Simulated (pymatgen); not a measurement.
# X-ray and neutron powder patterns of K₂MnV₂O₇

K₂MnV₂O₇, tetragonal, space group P4̄2₁m (No. 113), a = 8.761 Å and c = 5.676 Å (computed by DFT). The two patterns below are simulations from the same structure, for Cu Kα radiation (1.5418 Å) and neutrons of 1.494 Å (without magnetic scattering). The axis Q = 4π sin θ/λ doesn’t depend on the wavelength, so lines of the same planes stand at the same place.

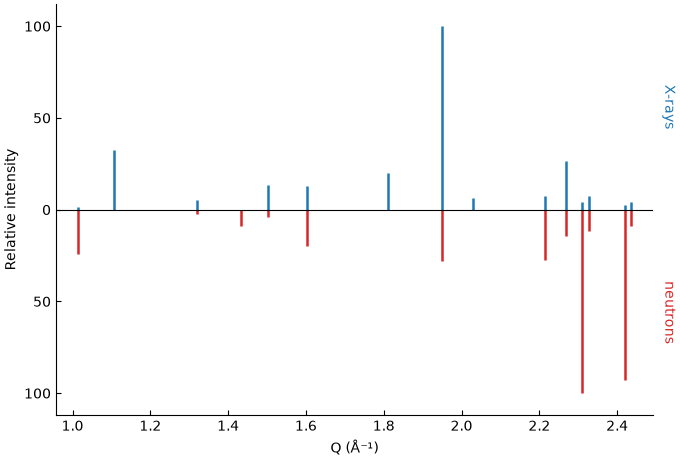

In the range that both cover, (211) (d = 3.224 Å) is the strongest line with X-rays and (221) (d = 2.719 Å) with neutrons. (221) goes from 4 % with X-rays to 100 % with neutrons. (211) goes from 100 % with X-rays to 28 % with neutrons. X-rays scatter from electrons, so Mn with 25 of them outweighs O with 8, and the atoms' scattering falls off towards high Q. Neutrons scatter from nuclei, without such a fall-off, and with scattering lengths that have nothing to do with the number of electrons: −3.7 fm for Mn, −0.4 fm for V, 3.7 fm for K and 5.8 fm for O. The negative sign of Mn and V means a phase opposite to that of the other nuclei. The X-ray pattern was computed with B factors of 0.4 to 0.6 Å², the neutron pattern with the atoms at rest. Both patterns are scaled to their strongest line in the range shown; lines under about 1 % are missing. The structure is taken as given: this run doesn't tell whether it is the form that the compound takes at room conditions.

Wall times of the underlying runs (pymatgen, K2MnV2O7), all on 1 thread of Arm Neoverse V2, shared host:

| run | wall time |
| --- | --- |
| X-ray powder pattern | 1.5 s |
| neutron powder pattern | 1.3 s |
